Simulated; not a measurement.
**TiAu(100) (Pm-3m bulk, 8 atomic planes (those closer than 0.6 Å count as one), 11 Å, Au-terminated): images, spectra and barriers**

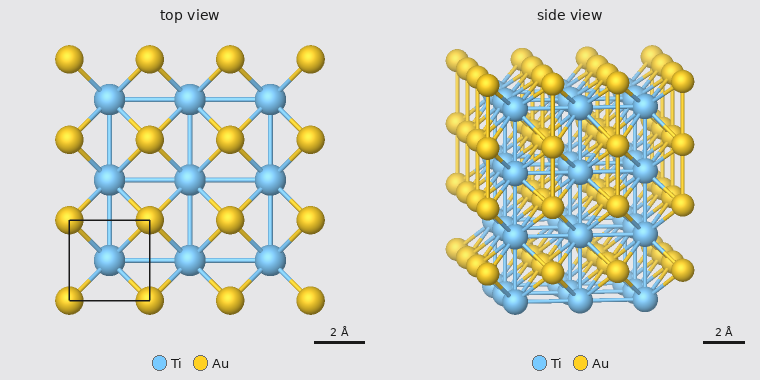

The relaxed structure from above and from the side.

Level of theory: DFT PBEsol, scalar-relativistic, plane waves, PAW. Cutoff 420 eV, 15 × 15 k-points, Gaussian smearing 0.1 eV, dipole correction. The slab is a cut without reconstruction beyond its cell, at the source's lattice constants, with its lower half held fixed and the rest relaxed. No spin polarisation. Spin–orbit coupling is left out; with Au it can shift levels and gaps. The run couldn't confirm all of its levels under its output density. The run warns that the functional's potential is rough in the thin density of the vacuum, where the tip is; weak contrasts and barriers may feel it.

Tersoff–Hamann simulation (s-wave tip); biases are sample biases. Bias windows are sharp sums over the levels of the k mesh.

The calculation's input:

```yaml
crystal:
  lattice:
    - [3.254, 0.0, 0.0]
    - [0.0, 3.254, 0.0]
    - [0.0, 0.0, 28.3889998507]
  atoms:
    - { symbol: Ti, position: [0.5, 0.5, 0.2994117456] }
    - { symbol: Au, position: [0.0, 0.0, 0.3567226769] }
    - { symbol: Ti, position: [0.5, 0.5, 0.4140336082] }
    - { symbol: Au, position: [0.0, 0.0, 0.4713445395] }
    - { symbol: Ti, position: [0.5, 0.5, 0.5251694435] }
    - { symbol: Au, position: [0.0, 0.0, 0.577625467] }
    - { symbol: Ti, position: [0.5, 0.5, 0.638489431] }
    - { symbol: Au, position: [0.0, 0.0, 0.688245202] }
basis:
  ecutwfc: 420
  fft_grid_basis: typed
kpoints:
  mp_grid: { grid: [15, 15, 1] }
hamiltonian:
  xc: pbesol
scf:
  occupations: { method: gaussian, width: 0.1 }
output:
  forces: true
  eigenvalues: true
  band_densities:
    - { e_range: [-2.0, -1.0] }
    - { e_range: [-1.0, -0.5] }
    - { e_range: [-0.5, -0.25] }
    - { e_range: [-0.25, 0.0] }
    - { e_range: [0.0, 0.25] }
    - { e_range: [0.25, 0.5] }
    - { e_range: [0.5, 1.0] }
    - { e_range: [1.0, 1.5] }
  band_residual_tolerance: 1.0e-05
  write_potential: true
  elf: true
  write_density: true
  volumetric_format: npy
efield:
  axis: 3
  dipole_correction: true
  ramp_width: 0.04
checkpoint:
  read: start.run
  write: ck
  compress: false
  write_wavefunctions: false
  write_every: 100000
```

Run with:

```sh
dft run input.yaml --threads 1 --pin off --max-ram 2211MiB --backend cpu --events-out ev --progress --plain --runs-dir out
```

This last single point, started from the relaxation's saved density, took 3 min on 1 thread of Arm Neoverse V2, with other jobs on the host, peak memory 0.97 GiB.

### 1. One image

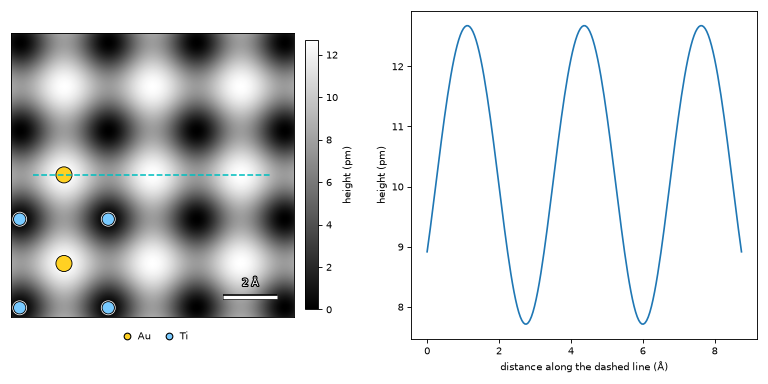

Constant-current image at a set point of 6.3 × 10⁻⁵ e/Å³ of this surface, sample bias +1.00 V. The atoms seen from above are drawn over one corner (deeper ones smaller). The right panel is the profile along the dashed line.

Assign the bright and dark features to the surface structure.

Answer. The brightest spots lie over the top Au atoms; the darkest points are over the Ti atoms 1.4 Å below the top plane. The corrugation is 13 pm at a mean tip height of 3.5 Å.

### 2. Approach curves

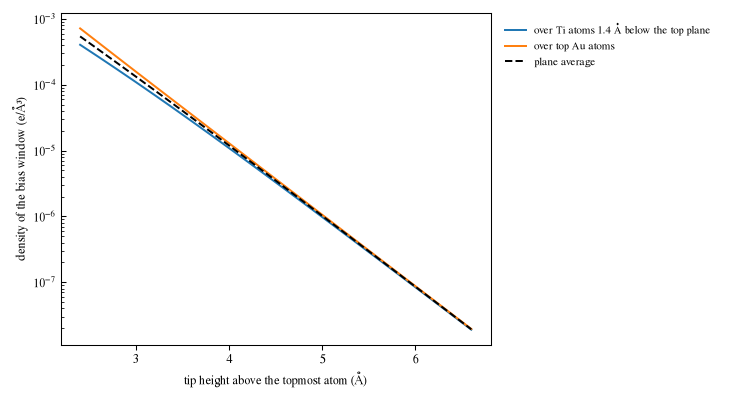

Approach curves over this surface at a sample bias of +0.50 V.

Estimate the decay constant and the apparent barrier, and compare with the vacuum level, which the run puts 4.98 eV above zero bias.

Answer. Near 4 Å the plane average falls as exp(−2.44 z/Å), a factor of 11 per ångström, which gives an apparent barrier of 5.7 eV (0.952 eV Å² times the slope squared). The upper edge of the window lies 4.48 eV under the vacuum level. The apparent barrier is above 4.48 eV. At 4 Å the 0.25 eV of states nearest the upper edge carry 22 % of the density. The value exceeds even the 4.98 eV between the vacuum level and the deepest states of the window, so their depth alone doesn't explain it. States away from the zone centre decay faster, since their momentum along the surface adds to the barrier, and that may account for the rest.

### 3. States by depth

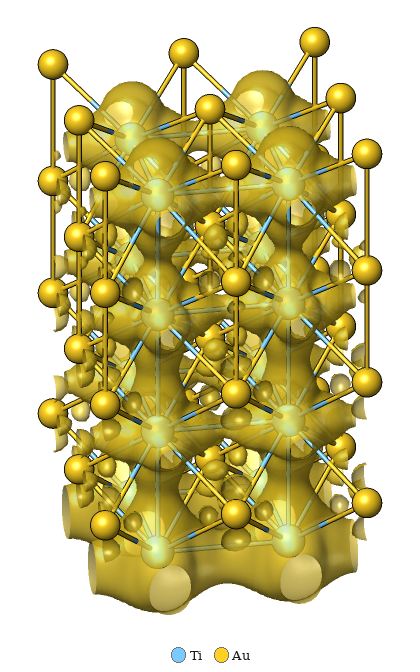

Density of all states between 0.00 and +0.25 eV (zero: the Fermi level) of this surface: yellow isosurface at 2.0 × 10⁻² e/Å³, seen from the side, tilted.

The picture shows the smooth PAW orbitals' density alone, which lacks about 33 % of these states' charge, near the nuclei; the shares below count all of it.

How is this energy window spread over the atomic planes?

Answer. The window holds 4 states per cell. Shares by plane (space cut midway between planes), top to bottom: Au 6 %, Ti 17 %, Au 6 %, Ti 13 %, Au 7 %, Ti 16 %, Au 7 %, Ti 28 %; the outer planes' shares include the vacuum, and density in a gap between layers is shared out between the planes on either side.

### 4. Bias series

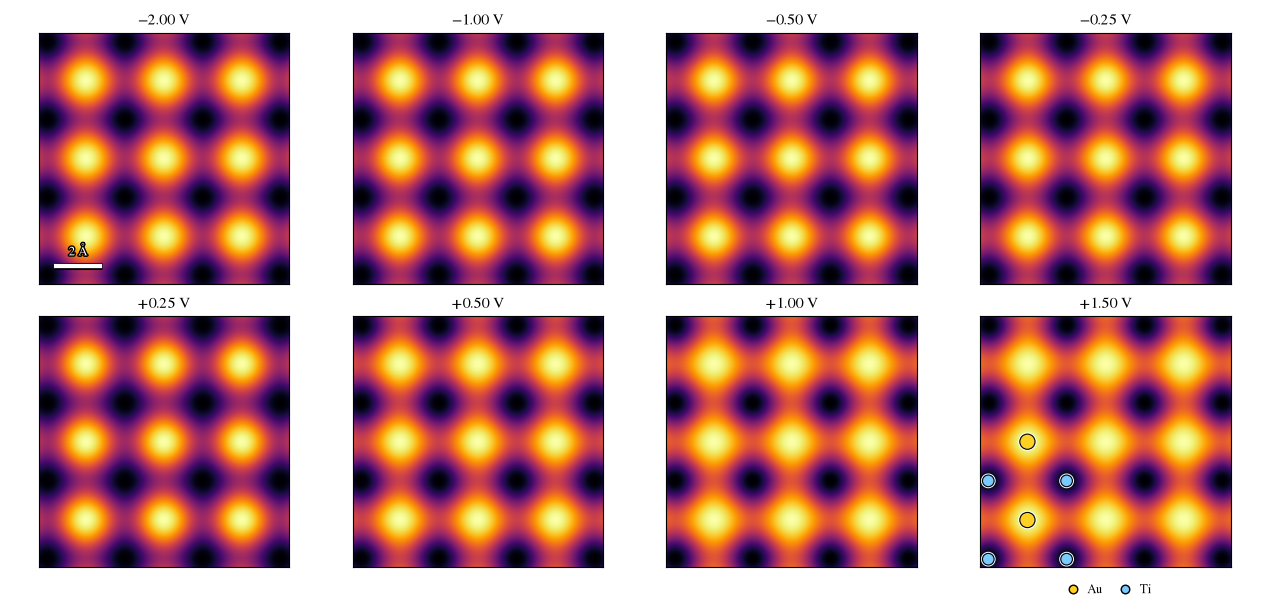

Constant-current images of this surface at 8 sample biases, each on its own colour scale; the last has the atoms seen from above drawn over one corner (deeper ones smaller).

How do the images change with bias?

Answer.
| bias | set point (e/Å³) | corrugation | brightest over |
| --- | --- | --- | --- |
| −2.00 V | 3.5 × 10⁻⁴ | 23 pm | top Au atoms |
| −1.00 V | 2.5 × 10⁻⁴ | 18 pm | top Au atoms |
| −0.50 V | 1.6 × 10⁻⁴ | 12 pm | top Au atoms |
| −0.25 V | 1.2 × 10⁻⁴ | 16 pm | top Au atoms |
| +0.25 V | 9.9 × 10⁻⁵ | 17 pm | top Au atoms |
| +0.50 V | 1.3 × 10⁻⁴ | 16 pm | top Au atoms |
| +1.00 V | 2.1 × 10⁻⁴ | 18 pm | top Au atoms |
| +1.50 V | 2.6 × 10⁻⁴ | 18 pm | top Au atoms |

The slab has states at the Fermi level, so this model gives a current down to small biases. Its work function (top face) is 4.98 eV.

The weakest contrasts here depend on the k mesh and on the tip.
